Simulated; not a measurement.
## AlAu (Pm-3m): cost and accuracy of phonon frequencies

Wanted: the same phonon run on AlAu (Pm-3m) at several levels of theory.

Program: an electronic-structure code. Level of theory: DFT PBEsol, scalar-relativistic, plane waves, PAW, in the first sound run; inputs show where later runs differ. Results are calculated unless marked as measured.

**1. Set-up**

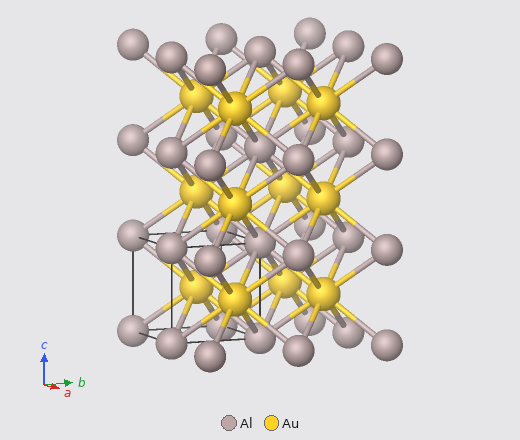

The cell as given, slightly off an axis (aluminium light grey, gold yellow). 2×2×3 cells are drawn. Some periodic images of atoms are drawn too.

**2. Relaxation**

Harmonic phonons are second derivatives at a point where the forces vanish, and they are wanted at zero stress, so atoms and cell are relaxed first.

Input file input.yaml:

```yaml
crystal:
  lattice:
    - [3.223942, 0.0, 0.0]
    - [0.0, 3.223942, 0.0]
    - [0.0, 0.0, 3.223942]
  atoms:
    - { symbol: Al, position: [0.0, 0.0, 0.0] }
    - { symbol: Au, position: [0.5, 0.5, 0.5] }
kpoints:
  mp_grid: { grid: [12, 12, 12] }
hamiltonian:
  xc: pbesol
scf:
  occupations: { method: gaussian, width: 0.1 }
output:
  forces: true
  stress: true
  eigenvalues: true
  write_density: true
  write_potential: true
  elf: true
  volumetric_format: npy
relax:
  adjacent_minimum: "off"
  f_tol: 0.005
  max_steps: 80
  cell: { stress_tol: 0.05 }
```

Started as:

```
> dft run input.yaml --threads 4 --pin off --max-ram 7168MiB --backend cpu --events-out ev --progress --plain --runs-dir out
```

Numbers of over 12 decimals in the logs are rounded to 6 here.

The program printed:

```text
Engine: dft, aarch64-unknown-linux-gnu
Pseudopotentials: kind: paw
Pseudopotential: Al, paw, valence charge 3, recommended cutoff 420 eV (normal), Al.paw
Pseudopotential: Au, paw, valence charge 19, recommended cutoff 420 eV (normal), Au.paw
Functional definition: PBEsol
  exchange = pbesol_x
  correlation = pbesol_c
Crystal: 2 atoms, lattice volume = 33.509 Å³
Basis set: ecut = 420 eV, 691 PW (Γ), exchange–correlation on 48×48×48 points (8 copies of the dense FFT grid, shifted against one another)
Bands: 15, of which v1, the nominal top of the filled ones, is band 11 counted from 1 (10 counted from 0)
Symmetry: 48 space group operations
Space group: Pm-3m (ITA 221), of the structure as read, at distance tolerance 3.2e-5 Å
k-points: 84 of 1728
Non-local potential: Al, projectors of the file, l = 0: 2, l = 1: 2, l = 2: 1
Non-local potential: Au, projectors of the file, l = 0: 3, l = 1: 2, l = 2: 2, l = 3: 1
PAW form: soft (Blöchl's): semilocal exchange-correlation on the pseudo side does not see the compensation charge
PAW frozen core: Al, regenerated for the run's functional, and the local potential with it (the file was generated under x = pbe(κ = 0.804, μ = 0.219515), c = pbe(β = 0.066725))
PAW frozen core: Au, regenerated for the run's functional, and the local potential with it (the file was generated under x = pbe(κ = 0.804, μ = 0.219515), c = pbe(β = 0.066725))
PAW one-centre angular grid: Al, 110 points (default); XC on 64 Gauss nodes
PAW one-centre angular grid: Au, 590 points (default); XC on 64 Gauss nodes
Initial density: superposition of atomic densities (neutral atoms: chi_scale 0, normalization atom), corrected by the library's trained network
Initial wavefunctions: pseudopotential atomic-orbital guess
Functional: x = pbesol(κ = 0.804, μ = 0.123457), c = pbesol(β = 0.046)
SCF iter   1: F=—  HF=-13532.196864 eV  |F-HF|=—  |Δ(HF+E_count)|=         —  Δρ=4.09e-3  dr2=6.13e-3  ethr=1.77e-3  ⟨swp⟩=4.6  Hψ=5843  notcnv=0
preconditioner: auto → none  [metal: Δε(μ)=0.031 eV  Ē_g=10.073 eV  σ=0.100 eV  W_gap=0.17  n_scr=6 (ndim 8)  ℏωp=24.0 eV  f_vac=0.000  D(μ)=0.80/eV (n_scr^D=6)  sad-step TF]
SCF iter   2: F=—  HF=-13532.196061 eV  |F-HF|=—  |Δ(HF+E_count)|=   8.03e-4  Δρ=2.51e-3  dr2=2.49e-3  ethr=2.79e-5  ⟨swp⟩=1.1  Hψ=1942  notcnv=0
SCF iter   3: F=—  HF=-13532.195248 eV  |F-HF|=—  |Δ(HF+E_count)|=   8.14e-4  Δρ=4.52e-4  dr2=8.19e-5  ethr=1.13e-5  ⟨swp⟩=2.3  Hψ=1742  notcnv=0
SCF iter   4: F=—  HF=-13532.195222 eV  |F-HF|=—  |Δ(HF+E_count)|=   2.57e-5  Δρ=3.69e-4  dr2=6.06e-5  ethr=3.72e-7  ⟨swp⟩=2.1  Hψ=2079  notcnv=0
SCF iter   5: F=—  HF=-13532.195206 eV  |F-HF|=—  |Δ(HF+E_count)|=   1.59e-5  Δρ=6.99e-5  dr2=2.14e-6  ethr=2.75e-7  ⟨swp⟩=2.6  Hψ=1805  notcnv=0
SCF iter   6: F=-13532.195206 eV  HF=-13532.195206 eV  |F-HF|=2.13e-8  |Δ(HF+E_count)|=   4.95e-7  Δρ=8.26e-6  dr2=2.72e-8  ethr=4.55e-10  ⟨swp⟩=6.4  Hψ=7623  notcnv=0
SCF 1 converged in 6 iterations: F = -13532.195206 eV  dr2 = 2.72e-8
  greatest PAW one-centre occupation: 1.001 electrons in one spin orbital (limit 2), on the Au atom at site 1 (counted from 0), in its partial waves of l = 0
relax step   1: F+E_penalty+E_count = -13532.19520552 eV  Δ(F+E_penalty+E_count) = +0.000e0 eV  max|allowed force component| = 4.753e-29 eV/Å  Δτ_max = 0.0000 Å  P = -5.189 GPa  Ω = 33.509 Å³  (6 SCF iters, dr2 threshold 1.00e-7 eV, accepted)
Crystal: 2 atoms, lattice volume = 30.825 Å³
Basis set: ecut = 420 eV, 619 PW (Γ), exchange–correlation on 48×48×48 points (8 copies of the dense FFT grid, shifted against one another)
Initial density: handed on by an earlier stage of this run
Initial wavefunctions: those handed on with the density
iter 1 solved again at ethr=2.27e-4 eV; its pass at ethr=3.10e-3 eV (dr2=4.99e-2 eV) is discarded
SCF iter   1: F=—  HF=-13532.216899 eV  |F-HF|=—  |Δ(HF+E_count)|=         —  Δρ=1.06e-2  dr2=5.04e-2  ethr=2.27e-4  ⟨swp⟩=1.0  Hψ=7742  notcnv=0
preconditioner: auto → none  [metal: Δε(μ)=0.036 eV  Ē_g=10.577 eV  σ=0.100 eV  W_gap=0.20  n_scr=6 (ndim 8)  ℏωp=25.0 eV  f_vac=0.000  D(μ)=0.47/eV (n_scr^D=0)]
SCF iter   2: F=—  HF=-13532.206611 eV  |F-HF|=—  |Δ(HF+E_count)|=   1.03e-2  Δρ=7.35e-3  dr2=1.63e-2  ethr=2.27e-4  ⟨swp⟩=2.0  Hψ=2158  notcnv=0
SCF iter   3: F=—  HF=-13532.201901 eV  |F-HF|=—  |Δ(HF+E_count)|=   4.71e-3  Δρ=2.02e-3  dr2=5.63e-4  ethr=7.43e-5  ⟨swp⟩=2.5  Hψ=2401  notcnv=0
SCF iter   4: F=—  HF=-13532.201634 eV  |F-HF|=—  |Δ(HF+E_count)|=   2.67e-4  Δρ=2.03e-4  dr2=4.68e-6  ethr=2.56e-6  ⟨swp⟩=2.8  Hψ=2124  notcnv=0  defer=1
SCF iter   5: F=—  HF=-13532.201603 eV  |F-HF|=—  |Δ(HF+E_count)|=   3.06e-5  Δρ=3.17e-5  dr2=1.39e-7  ethr=9.09e-10  ⟨swp⟩=7.1  Hψ=8583  notcnv=0
SCF iter   6: F=-13532.201603 eV  HF=-13532.201603 eV  |F-HF|=3.09e-11  |Δ(HF+E_count)|=   1.65e-8  Δρ=2.43e-6  dr2=6.05e-10  ethr=6.31e-10  ⟨swp⟩=5.3  Hψ=7192  notcnv=0
SCF 2 converged in 6 iterations: F = -13532.201603 eV  dr2 = 6.05e-10
relax step   2: F+E_penalty+E_count = -13532.20160338 eV  Δ(F+E_penalty+E_count) = -6.398e-3 eV  max|allowed force component| = 2.087e-30 eV/Å  Δτ_max = 0.0000 Å  P = +5.598 GPa  Ω = 30.825 Å³  energy of the carried Pulay correction = +8.545e-4 eV  (6 SCF iters, dr2 threshold 2.00e-7 eV, accepted)
Crystal: 2 atoms, lattice volume = 32.162 Å³
iter 1 solved again at ethr=5.98e-5 eV; its pass at ethr=3.10e-3 eV (dr2=1.31e-2 eV) is discarded
SCF iter   1: F=—  HF=-13532.225356 eV  |F-HF|=—  |Δ(HF+E_count)|=         —  Δρ=5.43e-3  dr2=1.44e-2  ethr=5.98e-5  ⟨swp⟩=1.0  Hψ=7685  notcnv=0
preconditioner: auto → none  [metal: Δε(μ)=0.056 eV  Ē_g=10.420 eV  σ=0.100 eV  W_gap=0.30  n_scr=6 (ndim 8)  ℏωp=24.5 eV  f_vac=0.000  D(μ)=0.54/eV (n_scr^D=0)]
SCF iter   2: F=—  HF=-13532.222440 eV  |F-HF|=—  |Δ(HF+E_count)|=   2.92e-3  Δρ=3.94e-3  dr2=5.02e-3  ethr=5.98e-5  ⟨swp⟩=2.0  Hψ=1979  notcnv=0
SCF iter   3: F=—  HF=-13532.221064 eV  |F-HF|=—  |Δ(HF+E_count)|=   1.38e-3  Δρ=1.05e-3  dr2=1.71e-4  ethr=2.28e-5  ⟨swp⟩=2.1  Hψ=1874  notcnv=0
SCF iter   4: F=—  HF=-13532.220953 eV  |F-HF|=—  |Δ(HF+E_count)|=   1.12e-4  Δρ=1.19e-4  dr2=1.88e-6  ethr=7.77e-7  ⟨swp⟩=2.5  Hψ=1932  notcnv=0
SCF iter   5: F=-13532.220952 eV  HF=-13532.220952 eV  |F-HF|=5.75e-10  |Δ(HF+E_count)|=   5.13e-7  Δρ=1.06e-5  dr2=8.81e-9  ethr=9.09e-10  ⟨swp⟩=9.1  Hψ=8562  notcnv=0
SCF 3 converged in 5 iterations: F = -13532.220952 eV  dr2 = 8.81e-9
relax step   3: F+E_penalty+E_count = -13532.22095225 eV  Δ(F+E_penalty+E_count) = -1.935e-2 eV  max|allowed force component| = 2.638e-30 eV/Å  Δτ_max = 0.0000 Å  P = -0.580 GPa  Ω = 32.162 Å³  energy of the carried Pulay correction = +4.202e-4 eV  (5 SCF iters, dr2 threshold 2.00e-7 eV, accepted)
[...]
relax step   4: F+E_penalty+E_count = -13532.22125644 eV  Δ(F+E_penalty+E_count) = -3.042e-4 eV  max|allowed force component| = 1.670e-29 eV/Å  Δτ_max = 0.0000 Å  P = -0.004 GPa  Ω = 32.020 Å³  energy of the carried Pulay correction = +4.653e-4 eV  (4 SCF iters, dr2 threshold 2.00e-7 eV, accepted)
Initial wavefunctions: pseudopotential atomic-orbital guess (no wavefunctions were taken with the density)
iter 1 solved again at ethr=4.38e-9 eV; its pass at ethr=3.10e-3 eV (dr2=9.63e-7 eV) is discarded
SCF iter   1: F=—  HF=-13532.220854 eV  |F-HF|=—  |Δ(HF+E_count)|=         —  Δρ=7.81e-5  dr2=3.42e-7  ethr=4.38e-9  ⟨swp⟩=4.0  Hψ=10107  notcnv=0
preconditioner: auto → none  [metal: Δε(μ)=0.050 eV  Ē_g=10.389 eV  σ=0.100 eV  W_gap=0.28  n_scr=6 (ndim 8)  ℏωp=24.6 eV  f_vac=0.000  D(μ)=0.54/eV (n_scr^D=0)]
SCF iter   2: F=—  HF=-13532.220841 eV  |F-HF|=—  |Δ(HF+E_count)|=   1.31e-5  Δρ=3.61e-5  dr2=8.38e-8  ethr=1.55e-9  ⟨swp⟩=2.3  Hψ=2125  notcnv=0
SCF iter   3: F=—  HF=-13532.220841 eV  |F-HF|=—  |Δ(HF+E_count)|=   4.94e-8  Δρ=1.46e-5  dr2=6.45e-8  ethr=3.81e-10  ⟨swp⟩=2.0  Hψ=1816  notcnv=0
SCF iter   4: F=—  HF=-13532.220841 eV  |F-HF|=—  |Δ(HF+E_count)|=   1.30e-8  Δρ=2.72e-6  dr2=3.99e-10  ethr=2.93e-10  ⟨swp⟩=2.2  Hψ=1852  notcnv=0
SCF iter   5: F=-13532.220841 eV  HF=-13532.220841 eV  |F-HF|=2.00e-11  |Δ(HF+E_count)|=  7.82e-10  Δρ=2.44e-7  dr2=1.95e-11  ethr=1.00e-12  ⟨swp⟩=4.0  Hψ=6148  notcnv=0
SCF 5 converged in 5 iterations: F = -13532.220841 eV  dr2 = 1.95e-11
relax step   5: F+E_penalty+E_count = -13532.22084106 eV  Δ(F+E_penalty+E_count) = +4.154e-4 eV  max|allowed force component| = 3.432e-29 eV/Å  Δτ_max = 0.0000 Å  P = -0.014 GPa  Ω = 32.020 Å³  stress off target by 1.35e-2 GPa  SCF on the basis re-selected at this cell (its energy is not comparable with the rows above)  (5 SCF iters)
basis re-selected at this cell: Δ(F+E_penalty+E_count) = +4.154e-4 eV, ΔP = -0.009 GPa vs the last step (what re-selecting the basis moved, of the pressure what is left beyond the Pulay correction that the steps carried, after the strain that the cell walked since its last selection, with what the two solves' SCF thresholds leave and, on support functions, any second-order correction that the steps lacked; it is no m [...]
SCF converged after 5 iterations
Free energy (F): -13532.220841 eV
Harris-Foulkes:  -13532.220841 eV  (|F-HF|=2.00e-11)
Internal energy: -13532.218155 eV  (E = F + TS)
E sigma→0 (E₀):  -13532.219498 eV
Entropy (-TS):   -0.002686 eV (-1.343 meV/atom)
Fermi energy:    16.046616 eV
--- Per-component energies (eV) ---
  E_band       = -290.175122
  E_kinetic    = 629.081812
  E_local      = -2411.533419  (includes V_loc(G=0)·N_el)
  E_nonlocal   = 84.245502
  E_hartree    = 1039.872885
  E_xc         = -267.691484
  E_vxc        = -306.108345  (∫ρ·V_xc dr)
  E_paw        = -10019.011496  (= ΣΔE_a)
  E_vpaw       = -365.607932  (= ΣTr[D̂ρ^β])
  E_aug_tail   = 0.001354  (compensation charges beyond the density's cutoff)
  E_ewald      = -2587.511928
  E_core_change = 0.328618  (= ΣΔE_core)
  E_smearing   = -0.002686  (= −TS)
  E_closure    = -0.000000  (closes the sum)
  Σ components = -13532.220841   (vs F -13532.220841, Δ=0.00e0)
--- Forces (eV/Å), atoms counted from 1 ---
  atom   1  Al    -0.00000000     0.00000000    -0.00000000
  atom   2  Au     0.00000000    -0.00000000     0.00000000
  max |Σ_I F_I| component: 6.60e-29 eV/Å
--- Stress (GPa, compression-positive) ---
       -0.013528       0.000000       0.000000
        0.000000      -0.013528      -0.000000
        0.000000      -0.000000      -0.013528
  P = ⅓ Tr σ = -0.0135 GPa (-0.135 kbar)
--- Band table (eV; the first three rows and the last of 84) ---
  k-point 0: bands = [... 7 lower, 11.1676, 11.1676, 11.1676, 18.8526, 18.8526, 18.8526, 23.1688, 23.4777]
  k-point 1: bands = [... 7 lower, 11.0908, 11.0908, 11.1758, 17.9825, 19.0378, 19.0378, 23.3424, 23.3490]
  k-point 2: bands = [... 7 lower, 10.8926, 10.8926, 11.1983, 16.3914, 19.5608, 19.5608, 22.9829, 23.5221]
  k-point 83: bands = [... 7 lower, 12.1241, 12.1241, 15.7020, 16.7953, 16.7953, 16.7953, 18.3471, 19.7859]
--- Relaxed structure (4 steps of the walk, 4 accepted, 1 SCFs on fresh bases) ---
  F+E_penalty+E_count = -13532.22084106 eV   max|allowed force component| = 3.432e-29 eV/Å   (the final SCF, on the basis selected at the relaxed cell)
  cell:  # Å, volume = 32.0204 Å³
    - [3.175478, 0, 0]
    - [0, 3.175478, 0.0]
    - [0, 0.0, 3.175478]
  atoms:
    - { symbol: Al, position: [0, 0, 0] }
    - { symbol: Au, position: [0.500000, 0.500000, 0.500000] }
```

Wall time 4.5 s (4 threads of Arm Neoverse V1, shared host); peak memory 0.35 GiB; 15 s of CPU time.

Step by step:

```
step  energy less that of the first step (eV)  largest force component (eV/Å)  pressure (GPa)  volume (Å³)
   1                                   0.0000                          0.0000           -5.19        33.51
   2                                  -0.0064                          0.0000            5.60        30.83
   3                                  -0.0257                          0.0000           -0.58        32.16
   4                                  -0.0261                          0.0000            0.00        32.02
  5*                                  -0.0256                          0.0000           -0.01        32.02
```

Relaxation steps marked * repeat the geometry before them on a plane-wave basis chosen anew for their cell, so energy and pressure can jump there.

Forces are held to the 48 operations that the run works with; a distortion that breaks them can't arise in this run.

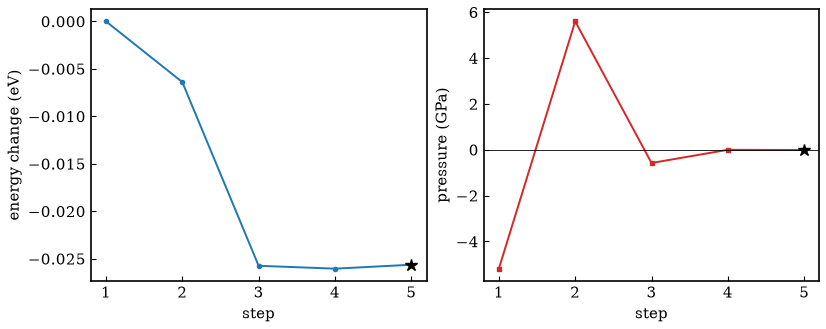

Energy and pressure along the relaxation. Stars mark steps on a basis chosen anew.

```
conventional cell, symmetrised  before  after  change
                         a (Å)   3.224  3.175  -1.5 %
                         b (Å)   3.224  3.175  -1.5 %
                         c (Å)   3.224  3.175  -1.5 %
              volume (Å³/atom)   16.75  16.01  -4.4 %
```

Final coordinates:

```cif
data_structure
_symmetry_space_group_name_H-M 'P 1'
_symmetry_Int_Tables_number 1
_cell_length_a 3.1755
_cell_length_b 3.1755
_cell_length_c 3.1755
_cell_angle_alpha 90.000
_cell_angle_beta 90.000
_cell_angle_gamma 90.000
_cell_volume 32.02
loop_
_atom_site_label
_atom_site_type_symbol
_atom_site_fract_x
_atom_site_fract_y
_atom_site_fract_z
_atom_site_occupancy
Al1 Al 0.00000 0.00000 0.00000 1
Au2 Au 0.50000 0.50000 0.50000 1
```

This step gave:

| Quantity | Value |
| --- | --- |
| pressure | -0.01353 GPa |
| volume per atom | 16.01 Å³ |
| gap on the k-mesh | 0 eV |

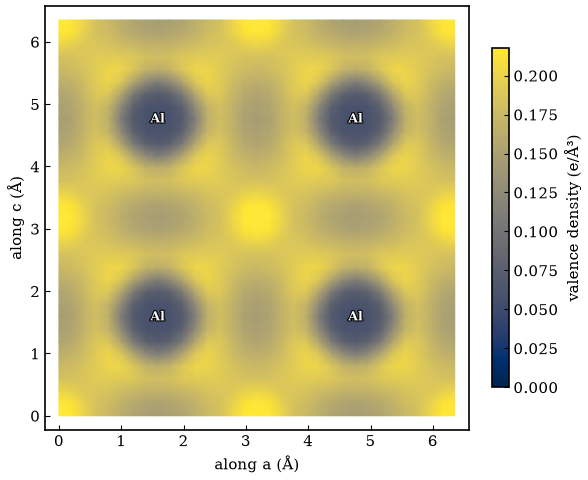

Valence density in the ac plane at fractional y = 0.000, with atoms of Al within 0.2 Å of it. It is the smooth field of the valence electrons, not physical close to the nuclei. The map starts off the cell's origin, so that atoms lie inside it.

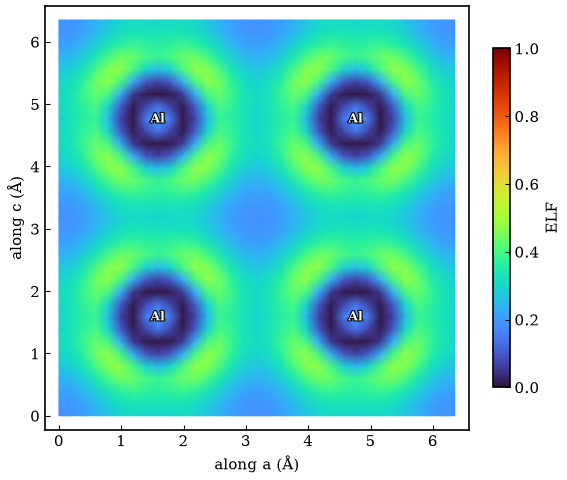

ELF in the ac plane at fractional y = 0.000, with atoms of Al within 0.2 Å of it. It is the smooth field of the valence electrons, not physical close to the nuclei. The map starts off the cell's origin, so that atoms lie inside it.

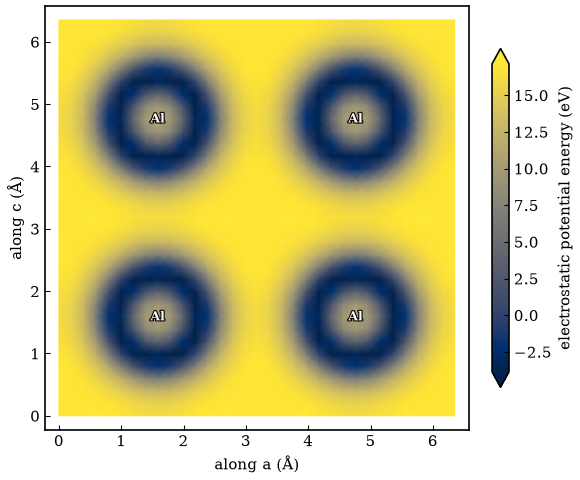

Electrostatic potential energy in the ac plane at fractional y = 0.000, with atoms of Al within 0.2 Å of it. With pseudopotentials it is smooth inside the atoms' cores, unlike the true potential. The map starts off the cell's origin, so that atoms lie inside it.

In this step the volume went from 16.75 to 16.01 Å³/atom.

**3. Relaxing to small forces for the phonons**

Phonons need a cell at rest on their own settings, so the relaxation is repeated with tight tolerances on forces and stress, using the mesh and the filling of the phonon run that follows.

Input file input.yaml:

```yaml
crystal:
  lattice:
    - [3.1754780126, 0.0, 0.0]
    - [0.0, 3.1754780126, 0.0]
    - [0.0, 0.0, 3.1754780126]
  atoms:
    - { symbol: Al, position: [0.0, 0.0, 0.0] }
    - { symbol: Au, position: [0.5, 0.5, 0.5] }
kpoints:
  mp_grid: { grid: [12, 12, 12] }
hamiltonian:
  xc: pbesol
scf:
  occupations: { method: methfessel_paxton, width: 0.15 }
output:
  forces: true
  stress: true
  eigenvalues: true
relax:
  adjacent_minimum: "off"
  f_tol: 0.001
  max_steps: 60
  cell: { stress_tol: 0.01 }
```

The program printed:

```text
[...]
Crystal: 2 atoms, lattice volume = 32.020 Å³
Basis set: ecut = 420 eV, 619 PW (Γ), exchange–correlation on 48×48×48 points (8 copies of the dense FFT grid, shifted against one another)
Bands: 15, of which v1, the nominal top of the filled ones, is band 11 counted from 1 (10 counted from 0)
Symmetry: 48 space group operations
[...]
k-points: 84 of 1728
[...]
k-point 83: bands = [... 7 lower, 12.1336, 12.1336, 15.7127, 16.8041, 16.8041, 16.8041, 18.3597, 19.7976]
--- Relaxed structure (3 steps of the walk, 3 accepted, 1 SCFs on fresh bases) ---
[...]
cell:  # Å, volume = 32.0052 Å³
    - [3.174973, 0, 0.0]
    - [0, 3.174973, 0]
    - [0.0, 0, 3.174973]
  atoms:
    - { symbol: Al, position: [0, 0, 0] }
    - { symbol: Au, position: [0.5, 0.5, 0.5] }
[key lines of the parts left out:]
SCF converged after 6 iterations
Free energy (F): -13532.219374 eV
Fermi energy:    16.054756 eV
P = ⅓ Tr σ = -0.0001 GPa (-0.001 kbar)
```

Elapsed: 3.9 s, on 4 threads; peak memory 0.34 GiB; 11 s of CPU time.

Little changed from the start: no atom moved by 0.005 Å and no cell edge by 0.1 %.

This step gave:

```
pressure        : -1.46e-4 GPa
volume per atom : 16.00 Å³
```

The forces vanish by symmetry and the pressure is 0.000 GPa, within the tolerances set. The cell now holds 16.00 Å³/atom.

(Part 1 of 3 ends here.)

[Logs are printed without paths, hosts, clocks, repeated set-up lines and the standing remarks that a program may print on its own settings, such as how far it seeks lower states.]

[Hosts, paths, dates, database ids (printed as entryN), source tags and the programs' standing remarks are cut or masked in the printed files.]
